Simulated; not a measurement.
# ε₂ of LaInO₃: r²SCAN, PBEsol and LDA compared

LaInO₃ in the orthorhombic space group Pnma, with a = 5.940 Å, b = 8.216 Å and c = 5.723 Å. The same cell was run with r²SCAN, PBEsol and LDA on 4 × 4 × 4 k-points with the bands interpolated in between, for independent particles. The plot shows ε₂ for a field along the crystal's 5.94 Å period.

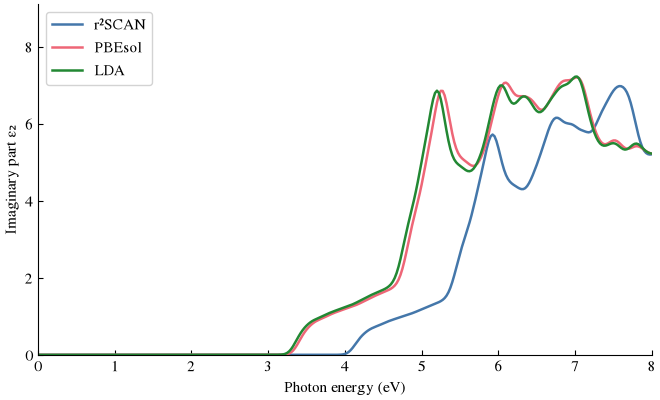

| functional | smallest vertical gap (eV) | ε∞, field along the crystal's 5.94 Å period |
| --- | --- | --- |
| r²SCAN | 3.59 | 4.49 |
| PBEsol | 2.89 | 5.13 |
| LDA | 2.86 | 5.16 |

r²SCAN opens the widest vertical gap, 3.59 eV, 0.73 eV more than LDA, and has the lowest ε∞. Excitons are missing, so measured absorption is stronger near its onset. Local fields are left out. All of these functionals as a rule give too small a gap. Spin–orbit coupling, sizeable for In, isn't included.

Unless a measurement is named, the values are calculated.

Run times and hardware (SCF, optical response and bands, LaInO3, 20 atoms, k-mesh 3×3×4, dense mesh 4×4×4), all on 8 threads of Arm Neoverse V2, shared host:

| level | cutoff | wall time |
| --- | --- | --- |
| PBEsol | 420 eV | 3 min |
| LDA | 420 eV | 2.9 min |
| r2SCAN | 500 eV | 4.5 min |
